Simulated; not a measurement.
**Run report: Y2CI2, geometry relaxation (part 1 of 3)**

The run: geometry relaxation of Y2CI2 (slab, 10 atoms in the cell). Method and program: DFT PBE+D3(BJ), scalar-relativistic, plane waves, PAW, no spin polarisation.

The structure derives from a Materials Project entry. The input holds or restrains some coordinates. Forces given for the steps count only the free coordinates.

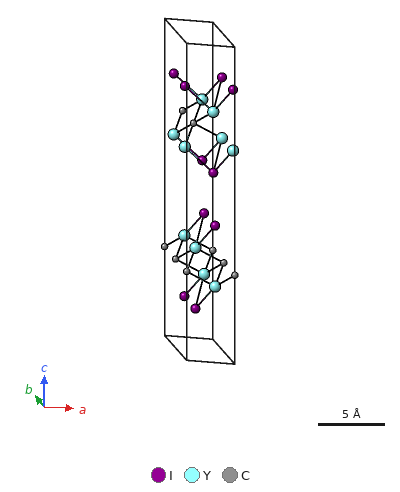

**Figure 1.** The structure as given in the input (ball-and-stick view of the 1 × 2 repeat of the cell, with the vacuum cut short, seen slightly off an axis). An atom can appear more than once, as a periodic image. Near neighbours in the periodic cell (some may lie outside the picture): I has 3 Y at 3.09 Å; Y has 3 C at 2.57 Å and 3 I at 3.09 Å; C has 6 Y at 2.57 Å.

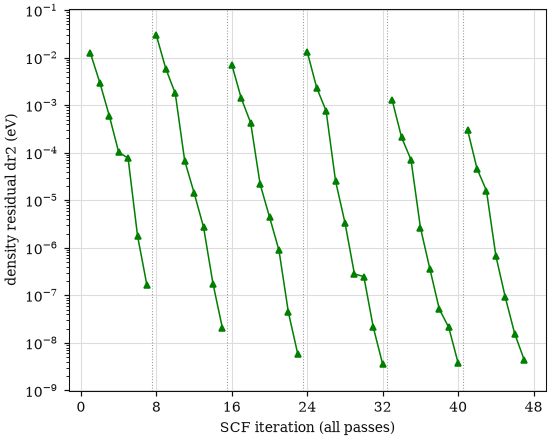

**Figure 2.** Convergence of the self-consistent field: density residual dr2 against the SCF iteration. The dotted lines part the SCF passes of the relaxation: geometry steps, rejected trials and re-solves on a re-selected basis. The 6 passes take 7 to 9 iterations each, 47 in all.

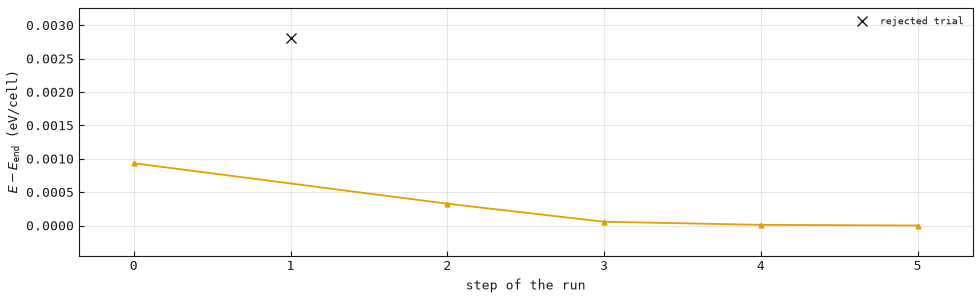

**Figure 3.** Progress of the restrained relaxation, step by step (the first geometry is step 0 here and step 1 in the log).

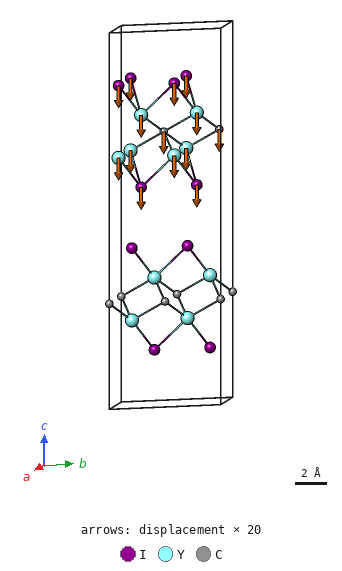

**Figure 4.** The starting structure with the displacements as orange arrows, magnified 20 times (ball-and-stick view of the 1 × 2 repeat of the cell, with the vacuum cut short, seen slightly off an axis). The largest moves, 0.076 Å, are those of I6, Y7, C8, Y9 and I10. By element the largest moves are I 0.076 Å, Y 0.076 Å, C 0.076 Å. The cell stays as it was. The energy falls by 0.9 meV per cell of the calculation in 5 geometry steps. Largest force component: 0.021 eV/Å at the start, 0.0007 eV/Å at the end. The line search rejected the trial step at point 1 (counted from 0) and went back. (Atoms are counted from 1 in the order of the input.)

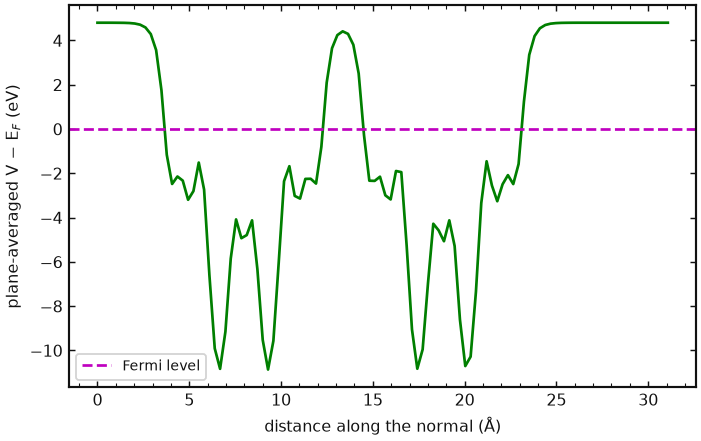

**Figure 5.** Plane average of the electrostatic potential energy of an electron across the cell, from the Fermi level. The vacuum level lies 4.80 eV above the Fermi level.

The input that produced these results follows, with the program's output.

**The input**
```yaml
crystal:
  lattice:
    - [3.8328264842, 0.0, 0.0]
    - [-1.9164132421, 3.3193251036, 0.0]
    - [0.0, 0.0, 31.3601213243]
  atoms:
    - { symbol: I, position: [0.3333333333, 0.6666666667, 0.1434943428] }
    - { symbol: "Y", position: [0.6666666667, 0.3333333333, 0.212332743] }
    - { symbol: C, position: [0.0, 0.0, 0.2539721282] }
    - { symbol: "Y", position: [0.3333333333, 0.6666666667, 0.2956103663] }
    - { symbol: I, position: [0.6666666667, 0.3333333333, 0.3643563319] }
    - { symbol: I, position: [0.6666666667, 0.5, 0.4916334206] }
    - { symbol: "Y", position: [1.0, 0.1666666667, 0.5603788473] }
    - { symbol: C, position: [0.3333333333, -0.1666666667, 0.6020156262] }
    - { symbol: "Y", position: [0.6666666667, 0.5, 0.6436555506] }
    - { symbol: I, position: [1.0, 0.1666666667, 0.7124926977] }
basis:
  ecutwfc: 420
kpoints:
  mp_grid: { grid: [9, 9, 1] }
hamiltonian:
  xc: pbe
  dispersion: d3bj
scf:
  occupations: { method: gaussian, width: 0.05 }
output:
  forces: true
  eigenvalues: true
relax:
  adjacent_minimum: "off"
  f_tol: 0.003
  max_steps: 20
  constraints: [{ site: 0 }, { sites: [1, 2, 3, 4, 5, 6, 7, 8, 9], fix: xy }]
efield:
  axis: 3
  dipole_correction: true
  ramp_width: 0.04
```

Command:
```bash
dft run input.yaml --threads 1 --pin off --max-ram 3072MiB --backend cpu --events-out ev --progress --plain --runs-dir out
```

**What the program printed**
```
Engine: dft, aarch64-unknown-linux-gnu
Pseudopotentials: kind: paw
Pseudopotential: I, paw, valence charge 17, recommended cutoff 420 eV (normal), I.paw
Pseudopotential: Y, paw, valence charge 11, recommended cutoff 420 eV (normal), Y.paw
Pseudopotential: C, paw, valence charge 4, recommended cutoff 420 eV (normal), C.paw
Functional definition: PBE
  parameter kappa = 0.804
  parameter beta = 0.06672455060314922
  exchange = pbe_x(kappa = kappa, mu = beta*pi^2/3)
  correlation = pbe_c(beta = beta)
Crystal: 10 atoms, lattice volume = 398.976 Å³
Basis set: ecut = 420 eV, 7773 PW (Γ), exchange–correlation on 54×54×432 points (8 copies of the dense FFT grid, shifted against one another)
Bands: 72, of which v1, the nominal top of the filled ones, is band 60 counted from 1 (59 counted from 0)
Symmetry: 1 space group operations
k-points: 41 of 81 (time reversal used)
Non-local potential: I, projectors of the file, l = 0: 2, l = 1: 2, l = 2: 2, l = 3: 2
Non-local potential: Y, projectors of the file, l = 0: 3, l = 1: 2, l = 2: 2, l = 3: 1
Non-local potential: C, projectors of the file, l = 0: 2, l = 1: 2, l = 2: 1
PAW form: soft (Blöchl's): semilocal exchange-correlation on the pseudo side does not see the compensation charge
PAW one-centre angular grid: I, 590 points (default); XC on 64 Gauss nodes
PAW one-centre angular grid: Y, 590 points (default); XC on 64 Gauss nodes
PAW one-centre angular grid: C, 110 points (default); XC on 64 Gauss nodes
Initial density: superposition of atomic densities (neutral atoms: chi_scale 0, normalization atom), corrected by the library's trained network
Initial wavefunctions: pseudopotential atomic-orbital guess
Functional: x = pbe(κ = 0.804, μ = 0.2195149727645171), c = pbe(β = 0.06672455060314922)
SCF iter   1: F=—  HF=-45961.168804 eV  |F-HF|=—  |Δ(HF+E_count)|=         —  Δρ=1.48e-3  dr2=1.25e-2  ethr=1.77e-3  p=-0.000 e·Å  D=-2.25e-6 V/Å  ΔV_dip=0.00 eV  dr2_dipole=2.41e-11  V_vac-E_F(+/−)=4.76/4.76 eV  ⟨swp⟩=7.6  Hψ=12863  notcnv=0  defer=42
efield: sawtooth ramp at fractional position 0.9080 (placed from the atoms, in the widest stretch of the axis that holds none; the zero of the levels goes with the place), width 0.0400; the density the first Hamiltonian is built on has a dipole p = -0.000 e·Å; the dipole correction subtracts the counter field D = -2.25e-6 V/Å, which shifts the + side's vacuum level by +0.00 eV against the − side's; the planar-averaged density in the ramp window peaks in size at 7.6e-5 e/Å³
preconditioner: auto → Resta (q_TF=auto, 2.233 Å⁻¹)  ε∞=3.7  [insulator: Δε(μ)=0.482 eV  Ē_g=7.840 eV  σ=0.050 eV  W_gap=1.00  n_scr=88 (ndim 8)  ℏωp=12.9 eV  f_vac=0.350  D(μ)=0.00/eV (n_scr^D=0)  ε∞_Penn≈3.7  vacuum switching on, ρ_ref=4.5e-3 e/Å³]
SCF iter   2: F=—  HF=-45961.173115 eV  |F-HF|=—  |Δ(HF+E_count)|=   4.31e-3  Δρ=8.03e-4  dr2=2.99e-3  ethr=1.04e-5  p=-0.000 e·Å  D=-4.05e-6 V/Å  ΔV_dip=0.00 eV  dr2_dipole=1.65e-9  V_vac-E_F(+/−)=4.78/4.78 eV  ⟨swp⟩=2.8  Hψ=6080  notcnv=0  defer=175
SCF iter   3: F=—  HF=-45961.173983 eV  |F-HF|=—  |Δ(HF+E_count)|=   8.69e-4  Δρ=3.78e-4  dr2=6.07e-4  ethr=2.49e-6  p=0.000 e·Å  D=1.46e-6 V/Å  ΔV_dip=-0.00 eV  dr2_dipole=1.49e-10  V_vac-E_F(+/−)=4.78/4.78 eV  ⟨swp⟩=2.4  Hψ=4528  notcnv=0  defer=175
SCF iter   4: F=—  HF=-45961.174596 eV  |F-HF|=—  |Δ(HF+E_count)|=   6.13e-4  Δρ=9.83e-5  dr2=1.03e-4  ethr=5.06e-7  p=0.000 e·Å  D=3.77e-6 V/Å  ΔV_dip=-0.00 eV  dr2_dipole=3.42e-10  V_vac-E_F(+/−)=4.79/4.79 eV  ⟨swp⟩=2.0  Hψ=4080  notcnv=0  defer=175
SCF iter   5: F=—  HF=-45961.174829 eV  |F-HF|=—  |Δ(HF+E_count)|=   2.32e-4  Δρ=4.38e-5  dr2=7.70e-5  ethr=8.58e-8  p=0.000 e·Å  D=6.71e-6 V/Å  ΔV_dip=-0.00 eV  dr2_dipole=1.29e-10  V_vac-E_F(+/−)=4.80/4.80 eV  ⟨swp⟩=2.1  Hψ=4885  notcnv=0  defer=175
SCF iter   6: F=—  HF=-45961.174822 eV  |F-HF|=—  |Δ(HF+E_count)|=   6.86e-6  Δρ=1.45e-5  dr2=1.79e-6  ethr=6.42e-8  p=0.000 e·Å  D=5.78e-6 V/Å  ΔV_dip=-0.00 eV  dr2_dipole=8.30e-12  V_vac-E_F(+/−)=4.80/4.80 eV  ⟨swp⟩=2.0  Hψ=2919  notcnv=0  defer=175
SCF iter   7: F=-45961.174822 eV  HF=-45961.174822 eV  |F-HF|=5.08e-7  |Δ(HF+E_count)|=   1.17e-7  Δρ=6.32e-6  dr2=1.62e-7  ethr=1.87e-10  p=0.000 e·Å  D=6.14e-6 V/Å  ΔV_dip=-0.00 eV  dr2_dipole=6.42e-13  V_vac-E_F(+/−)=4.80/4.80 eV  ⟨swp⟩=13.0  Hψ=16610  notcnv=0
SCF 1 converged in 7 iterations: F = -45961.174822 eV  dr2 = 1.62e-7
  greatest PAW one-centre occupation: 0.999 electrons in one spin orbital (limit 2), on the I atom at site 5 (counted from 0), in its partial waves of l = 2
relax step   1: F+E_penalty+E_count = -45961.17482236 eV  Δ(F+E_penalty+E_count) = +0.000e0 eV  max|allowed force component| = 2.120e-2 eV/Å  Δτ_max = 0.0000 Å  (7 SCF iters, dr2 threshold 2.25e-7 eV, accepted)
Initial density: handed on by an earlier stage of this run
Initial wavefunctions: those handed on with the density
iter 1 solved again at ethr=2.44e-5 eV; its pass at ethr=3.10e-3 eV (dr2=2.93e-2 eV) is discarded
SCF iter   1: F=—  HF=-45961.176763 eV  |F-HF|=—  |Δ(HF+E_count)|=         —  Δρ=1.86e-3  dr2=2.94e-2  ethr=2.44e-5  p=0.000 e·Å  D=1.26e-8 V/Å  ΔV_dip=-0.00 eV  dr2_dipole=4.64e-4  V_vac-E_F(+/−)=4.78/4.78 eV  ⟨swp⟩=2.0  Hψ=8492  notcnv=0  defer=294
efield: sawtooth ramp at fractional position 0.9080 (handed on by an earlier solve), width 0.0400; the density the first Hamiltonian is built on has a dipole p = 0.000 e·Å; the dipole correction subtracts the counter field D = 1.26e-8 V/Å, which shifts the + side's vacuum level by -0.00 eV against the − side's; the planar-averaged density in the ramp window peaks in size at 1.6e-5 e/Å³
preconditioner: auto → Resta (q_TF=auto, 2.233 Å⁻¹)  ε∞=3.7  [insulator: Δε(μ)=0.475 eV  Ē_g=7.837 eV  σ=0.050 eV  W_gap=1.00  n_scr=88 (ndim 8)  ℏωp=12.9 eV  f_vac=0.347  D(μ)=0.00/eV (n_scr^D=0)  ε∞_Penn≈3.7  vacuum switching on, ρ_ref=4.5e-3 e/Å³]
SCF iter   2: F=—  HF=-45961.173226 eV  |F-HF|=—  |Δ(HF+E_count)|=   3.54e-3  Δρ=8.97e-4  dr2=5.85e-3  ethr=2.44e-5  p=0.006 e·Å  D=2.68e-3 V/Å  ΔV_dip=-0.08 eV  dr2_dipole=3.51e-4  V_vac-E_F(+/−)=4.71/4.79 eV  ⟨swp⟩=2.6  Hψ=3601  notcnv=0  defer=294
SCF iter   3: F=—  HF=-45961.172732 eV  |F-HF|=—  |Δ(HF+E_count)|=   4.93e-4  Δρ=5.72e-4  dr2=1.78e-3  ethr=4.87e-6  p=0.000 e·Å  D=1.37e-4 V/Å  ΔV_dip=-0.00 eV  dr2_dipole=3.24e-5  V_vac-E_F(+/−)=4.79/4.79 eV  ⟨swp⟩=2.0  Hψ=4051  notcnv=0  defer=294
SCF iter   4: F=—  HF=-45961.172690 eV  |F-HF|=—  |Δ(HF+E_count)|=   4.24e-5  Δρ=1.24e-4  dr2=6.84e-5  ethr=1.48e-6  p=0.001 e·Å  D=3.89e-4 V/Å  ΔV_dip=-0.01 eV  dr2_dipole=2.88e-6  V_vac-E_F(+/−)=4.78/4.79 eV  ⟨swp⟩=2.0  Hψ=3515  notcnv=0  defer=294
SCF iter   5: F=—  HF=-45961.172692 eV  |F-HF|=—  |Δ(HF+E_count)|=   2.01e-6  Δρ=4.77e-5  dr2=1.43e-5  ethr=5.70e-8  p=0.000 e·Å  D=7.32e-5 V/Å  ΔV_dip=-0.00 eV  dr2_dipole=2.00e-7  V_vac-E_F(+/−)=4.79/4.79 eV  ⟨swp⟩=2.3  Hψ=4809  notcnv=0  defer=294
SCF iter   6: F=—  HF=-45961.172939 eV  |F-HF|=—  |Δ(HF+E_count)|=   2.47e-4  Δρ=2.13e-5  dr2=2.73e-6  ethr=1.19e-8  p=0.000 e·Å  D=7.81e-5 V/Å  ΔV_dip=-0.00 eV  dr2_dipole=1.96e-11  V_vac-E_F(+/−)=4.79/4.79 eV  ⟨swp⟩=2.0  Hψ=3766  notcnv=0  defer=294
SCF iter   7: F=—  HF=-45961.172939 eV  |F-HF|=—  |Δ(HF+E_count)|=   1.15e-7  Δρ=7.06e-6  dr2=1.77e-7  ethr=2.27e-9  p=0.000 e·Å  D=7.35e-5 V/Å  ΔV_dip=-0.00 eV  dr2_dipole=2.78e-9  V_vac-E_F(+/−)=4.79/4.79 eV  ⟨swp⟩=2.2  Hψ=3500  notcnv=0  defer=294
SCF iter   8: F=-45961.172939 eV  HF=-45961.172939 eV  |F-HF|=1.52e-8  |Δ(HF+E_count)|=   1.79e-7  Δρ=1.60e-6  dr2=2.06e-8  ethr=2.34e-11  p=0.000 e·Å  D=5.34e-5 V/Å  ΔV_dip=-0.00 eV  dr2_dipole=7.47e-11  V_vac-E_F(+/−)=4.79/4.79 eV  ⟨swp⟩=14.7  Hψ=15014  notcnv=0
SCF 2 converged in 8 iterations: F = -45961.172939 eV  dr2 = 2.06e-8
relax step   2: F+E_penalty+E_count = -45961.17293916 eV  Δ(F+E_penalty+E_count) = +1.883e-3 eV  max|allowed force component| = 1.258e-1 eV/Å  Δτ_max = 0.0592 Å  (8 SCF iters, dr2 threshold 2.81e-8 eV, rejected (line search))
SCF iter   1: F=—  HF=-45961.176108 eV  |F-HF|=—  |Δ(HF+E_count)|=         —  Δρ=9.81e-4  dr2=7.11e-3  ethr=6.62e-5  p=0.000 e·Å  D=5.55e-5 V/Å  ΔV_dip=-0.00 eV  dr2_dipole=1.50e-5  V_vac-E_F(+/−)=4.81/4.81 eV  ⟨swp⟩=3.2  Hψ=5051  notcnv=0  defer=294
efield: sawtooth ramp at fractional position 0.9080 (handed on by an earlier solve), width 0.0400; the density the first Hamiltonian is built on has a dipole p = 0.000 e·Å; the dipole correction subtracts the counter field D = 5.55e-5 V/Å, which shifts the + side's vacuum level by -0.00 eV against the − side's; the planar-averaged density in the ramp window peaks in size at 1.2e-5 e/Å³
preconditioner: auto → Resta (q_TF=auto, 2.233 Å⁻¹)  ε∞=3.7  [insulator: Δε(μ)=0.474 eV  Ē_g=7.833 eV  σ=0.050 eV  W_gap=1.00  n_scr=88 (ndim 8)  ℏωp=12.9 eV  f_vac=0.349  D(μ)=0.00/eV (n_scr^D=0)  ε∞_Penn≈3.7  vacuum switching on, ρ_ref=4.5e-3 e/Å³]
SCF iter   2: F=—  HF=-45961.175299 eV  |F-HF|=—  |Δ(HF+E_count)|=   8.08e-4  Δρ=4.66e-4  dr2=1.40e-3  ethr=5.92e-6  p=-0.001 e·Å  D=-4.24e-4 V/Å  ΔV_dip=0.01 eV  dr2_dipole=9.00e-6  V_vac-E_F(+/−)=4.83/4.81 eV  ⟨swp⟩=2.0  Hψ=3659  notcnv=0  defer=294
SCF iter   3: F=—  HF=-45961.175193 eV  |F-HF|=—  |Δ(HF+E_count)|=   1.06e-4  Δρ=2.88e-4  dr2=4.25e-4  ethr=1.17e-6  p=0.000 e·Å  D=2.31e-6 V/Å  ΔV_dip=-0.00 eV  dr2_dipole=8.67e-7  V_vac-E_F(+/−)=4.80/4.80 eV  ⟨swp⟩=2.0  Hψ=3478  notcnv=0  defer=294
SCF iter   4: F=—  HF=-45961.175190 eV  |F-HF|=—  |Δ(HF+E_count)|=   3.05e-6  Δρ=6.02e-5  dr2=2.18e-5  ethr=3.54e-7  p=-0.000 e·Å  D=-2.49e-5 V/Å  ΔV_dip=0.00 eV  dr2_dipole=1.58e-7  V_vac-E_F(+/−)=4.81/4.81 eV  ⟨swp⟩=2.0  Hψ=3478  notcnv=0  defer=294
SCF iter   5: F=—  HF=-45961.175428 eV  |F-HF|=—  |Δ(HF+E_count)|=   2.38e-4  Δρ=2.64e-5  dr2=4.44e-6  ethr=1.82e-8  p=0.000 e·Å  D=4.37e-5 V/Å  ΔV_dip=-0.00 eV  dr2_dipole=1.83e-8  V_vac-E_F(+/−)=4.80/4.80 eV  ⟨swp⟩=2.6  Hψ=4547  notcnv=0  defer=294
SCF iter   6: F=—  HF=-45961.175428 eV  |F-HF|=—  |Δ(HF+E_count)|=   3.46e-7  Δρ=1.19e-5  dr2=8.86e-7  ethr=3.70e-9  p=0.000 e·Å  D=3.75e-5 V/Å  ΔV_dip=-0.00 eV  dr2_dipole=2.59e-9  V_vac-E_F(+/−)=4.80/4.80 eV  ⟨swp⟩=2.0  Hψ=3680  notcnv=0  defer=294
SCF iter   7: F=—  HF=-45961.175428 eV  |F-HF|=—  |Δ(HF+E_count)|=   2.08e-8  Δρ=3.51e-6  dr2=4.38e-8  ethr=7.38e-10  p=0.000 e·Å  D=4.50e-5 V/Å  ΔV_dip=-0.00 eV  dr2_dipole=1.32e-12  V_vac-E_F(+/−)=4.80/4.80 eV  ⟨swp⟩=2.0  Hψ=3534  notcnv=0  defer=294
SCF iter   8: F=-45961.175428 eV  HF=-45961.175428 eV  |F-HF|=2.95e-9  |Δ(HF+E_count)|=   6.02e-8  Δρ=8.26e-7  dr2=5.75e-9  ethr=2.34e-11  p=0.000 e·Å  D=4.72e-5 V/Å  ΔV_dip=-0.00 eV  dr2_dipole=2.87e-10  V_vac-E_F(+/−)=4.80/4.80 eV  ⟨swp⟩=13.9  Hψ=14335  notcnv=0
SCF 3 converged in 8 iterations: F = -45961.175428 eV  dr2 = 5.75e-9
relax step   3: F+E_penalty+E_count = -45961.17542810 eV  Δ(F+E_penalty+E_count) = -6.057e-4 eV  max|allowed force component| = 3.504e-3 eV/Å  Δτ_max = 0.0296 Å  (8 SCF iters, dr2 threshold 2.81e-8 eV, accepted)
```

Run time: the PBE+D3(BJ) relaxation behind this (10 atoms in its input) took 13 min of wall time on one thread of Arm Neoverse V1, with a peak memory of 1.1 GiB. The host was shared, so the time is rough. The program was a development build.
